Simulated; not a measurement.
MgO: single-point calculation

MgO (2 atoms in the cell), computed with DFT PBE, scalar-relativistic, plane waves, PAW, no spin polarisation.

The structure derives from an entry of the Crystallography Open Database. It belongs to a series of runs on one base structure; here: volume 9.630 Å³/atom.

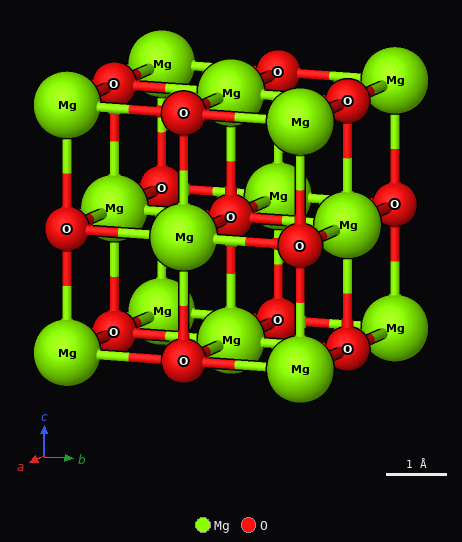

**Figure 1.** The structure (ball-and-stick view of the cell 4 times as large as that of the calculation, set on its symmetry axes, seen slightly off an axis). Near neighbours in the crystal (not all of them lie inside the picture): Mg has 6 O at 2.13 Å; O has 6 Mg at 2.13 Å.

**Key numbers**

```json
{"quantity": "outcome", "value": "converged"}
{"quantity": "space group (tolerance 0.01 Å)", "value": "Fm-3m (225)"}
{"quantity": "electrons treated", "value": "16"}
{"quantity": "free energy", "value": "−2494.1390 eV"}
{"quantity": "Fermi energy", "value": "9.990 eV"}
{"quantity": "gap on the k-point mesh", "value": "4.45 eV"}
{"quantity": "pressure", "value": "−0.13 GPa"}
{"quantity": "largest force (length of the vector)", "value": "under 0.001 eV/Å"}
{"quantity": "hardware", "value": "8 threads of Arm Neoverse V2, 24 GiB of memory available, shared host"}
{"quantity": "peak memory", "value": "0.28 GiB"}
```

**Input**
```yaml
crystal:
  lattice:
    - [0.0, 2.1275072712, 2.1275072712]
    - [2.1275072712, 0.0, 2.1275072712]
    - [2.1275072712, 2.1275072712, 0.0]
  atoms:
    - { symbol: Mg, position: [0.0, 0.0, 0.0] }
    - { symbol: O, position: [0.5, 0.5, 0.5] }
basis:
  ecutwfc: 420
  ecutrho_ratio: 4
kpoints:
  mp_grid: { grid: [14, 14, 14] }
hamiltonian:
  xc: pbe
scf:
  occupations: { method: gaussian, width: 0.05 }
output:
  forces: true
  stress: true
  eigenvalues: true
```

Run as:
```bash
dft run input.yaml --threads 8 --pin off --max-ram 15360MiB --backend cpu --events-out ev --progress --plain --runs-dir out
```

**Output**
```
Engine: dft, aarch64-unknown-linux-gnu
Pseudopotentials: kind: paw
Pseudopotential: Mg, paw, valence charge 10, recommended cutoff 420 eV (normal), Mg.paw
Pseudopotential: O, paw, valence charge 6, recommended cutoff 420 eV (normal), O.paw
Functional definition: PBE
  parameter kappa = 0.804
  parameter beta = 0.06672455060314922
  exchange = pbe_x(kappa = kappa, mu = beta*pi^2/3)
  correlation = pbe_c(beta = beta)
Crystal: 2 atoms, lattice volume = 19.259 Å³
Basis set: ecut = 420 eV, 339 PW (Γ), exchange–correlation on 48×48×48 points (8 copies of the dense FFT grid, shifted against one another)
Bands: 12, of which v1, the nominal top of the filled ones, is band 8 counted from 1 (7 counted from 0)
Symmetry: 48 space group operations
Space group: Fm-3m (ITA 225), of the structure as read, at distance tolerance 2.7e-5 Å
k-points: 104 of 2744
Non-local potential: Mg, projectors of the file, l = 0: 3, l = 1: 2, l = 2: 1
Non-local potential: O, projectors of the file, l = 0: 2, l = 1: 2, l = 2: 1
PAW form: soft (Blöchl's): semilocal exchange-correlation on the pseudo side does not see the compensation charge
PAW one-centre angular grid: Mg, 110 points (default); XC on 64 Gauss nodes
PAW one-centre angular grid: O, 110 points (default); XC on 64 Gauss nodes
Initial density: superposition of atomic densities (neutral atoms: chi_scale 0, normalization atom), corrected by the library's trained network
Initial wavefunctions: pseudopotential atomic-orbital guess
Functional: x = pbe(κ = 0.804, μ = 0.2195149727645171), c = pbe(β = 0.06672455060314922)
SCF iter   1: F=—  HF=-2494.138748 eV  |F-HF|=—  |Δ(HF+E_count)|=         —  Δρ=6.39e-4  dr2=2.90e-5  ethr=1.77e-3  ⟨swp⟩=5.6  Hψ=7166  notcnv=0
preconditioner: auto → none  [insulator: Δε(μ)=4.454 eV  Ē_g=18.192 eV  σ=0.050 eV  W_gap=1.00  n_scr=8 (ndim 8)  ℏωp=23.9 eV  f_vac=0.000  D(μ)=0.00/eV (n_scr^D=0)  ε∞_Penn≈2.7]
SCF iter   2: F=—  HF=-2494.138930 eV  |F-HF|=—  |Δ(HF+E_count)|=   1.82e-4  Δρ=3.17e-4  dr2=6.07e-6  ethr=1.81e-7  ⟨swp⟩=2.7  Hψ=3180  notcnv=0
SCF iter   3: F=—  HF=-2494.138955 eV  |F-HF|=—  |Δ(HF+E_count)|=   2.49e-5  Δρ=1.66e-4  dr2=1.14e-6  ethr=3.79e-8  ⟨swp⟩=2.2  Hψ=1609  notcnv=0
iter 4 did not close the SCF: its close was put off for the readings that it lacked (scf_convergence_deferred on its scf_iter line)
SCF iter   4: F=-2494.138969 eV  HF=-2494.138970 eV  |F-HF|=4.07e-8  |Δ(HF+E_count)|=   1.47e-5  Δρ=2.61e-5  dr2=7.70e-8  ethr=7.11e-9  ⟨swp⟩=2.0  Hψ=1664  notcnv=0
iter 5 did not close the SCF: its close was put off for the readings that it lacked (scf_convergence_deferred on its scf_iter line)
SCF iter   5: F=-2494.138969 eV  HF=-2494.138970 eV  |F-HF|=6.80e-9  |Δ(HF+E_count)|=   4.22e-9  Δρ=7.68e-6  dr2=7.70e-9  ethr=4.81e-10  ⟨swp⟩=2.0  Hψ=1457  notcnv=0
SCF iter   6: F=-2494.138970 eV  HF=-2494.138970 eV  |F-HF|=1.58e-9  |Δ(HF+E_count)|=   1.94e-9  Δρ=3.55e-6  dr2=1.81e-9  ethr=4.81e-11  ⟨swp⟩=2.0  Hψ=3798  notcnv=0
SCF 1 converged in 6 iterations: F = -2494.138970 eV  dr2 = 1.81e-9
  greatest PAW one-centre occupation: 1.000 electrons in one spin orbital (limit 2), on the Mg atom at site 0 (counted from 0), in its partial waves of l = 0
SCF converged after 6 iterations
Free energy (F): -2494.138970 eV
Harris-Foulkes:  -2494.138970 eV  (|F-HF|=1.58e-9)
Internal energy: -2494.138970 eV  (E = F + TS)
E sigma→0 (E₀):  -2494.138970 eV
Fermi energy:    9.990079 eV
--- Per-component energies (eV) ---
  E_band       = -298.834671
  E_kinetic    = 254.979367
  E_local      = -1621.529650  (includes V_loc(G=0)·N_el)
  E_nonlocal   = 142.754371
  E_hartree    = 561.166432
  E_xc         = -105.015023
  E_vxc        = -134.555600  (∫ρ·V_xc dr)
  E_paw        = -450.145850  (= ΣΔE_a)
  E_vpaw       = -62.817600  (= ΣTr[D̂ρ^β])
  E_aug_tail   = 0.002472  (compensation charges beyond the density's cutoff)
  E_ewald      = -1276.351089
  E_smearing   = -0.000000  (= −TS)
  E_closure    = 0.000000  (closes the sum)
  Σ components = -2494.138970   (vs F -2494.138970, Δ=0.00e0)
--- Forces (eV/Å), atoms counted from 1 ---
  atom   1  Mg    -0.00000000     0.00000000     0.00000000
  atom   2  O      0.00000000    -0.00000000     0.00000000
  max |Σ_I F_I| component: 8.74e-30 eV/Å
--- Stress (GPa, compression-positive) ---
       -0.126733       0.000000       0.000000
       -0.000000      -0.126733      -0.000000
       -0.000000       0.000000      -0.126733
  P = ⅓ Tr σ = -0.1267 GPa (-1.267 kbar)
--- Band table (eV; the first three rows and the last of 104) ---
  k-point 0: bands = ["-64.6420", "-31.3666", "-31.3666", "-31.3666", "-9.3376", "7.7634", "7.7634", "7.7634", "12.2161", "23.4088", "23.4088", "23.4088"]
  k-point 1: bands = ["-64.6417", "-31.3704", "-31.3670", "-31.3670", "-9.2844", "7.4106", "7.7297", "7.7297", "12.5622", "22.6552", "23.5292", "23.5292"]
  k-point 2: bands = ["-64.6406", "-31.3811", "-31.3681", "-31.3681", "-9.1317", "6.5951", "7.6382", "7.6382", "13.3479", "21.4418", "23.8330", "23.8330"]
  k-point 103: bands = ["-64.6322", "-31.4161", "-31.4074", "-31.3938", "-7.8304", "4.6540", "5.2142", "6.0718", "18.8002", "19.4080", "19.5840", "23.1183"]
```

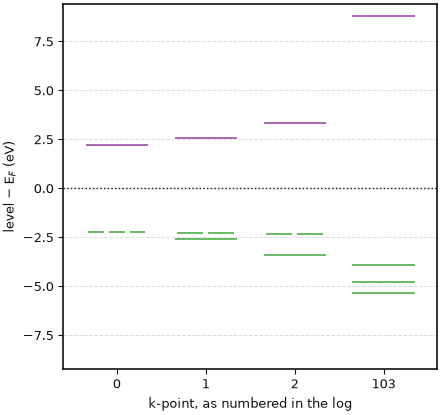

**Figure 2.** Kohn–Sham levels near the Fermi level (dotted) at the few k-points that the log prints; levels within 0.02 eV of each other stand side by side. Among these points the highest filled and lowest empty levels are 4.45 eV apart, which is the gap on the mesh.

Run time: the PBE single point behind this (2 atoms in its input) took 0.36 s (wall time) on 8 threads of Arm Neoverse V2. The machine was shared, so the time is rough. The program was a development build.
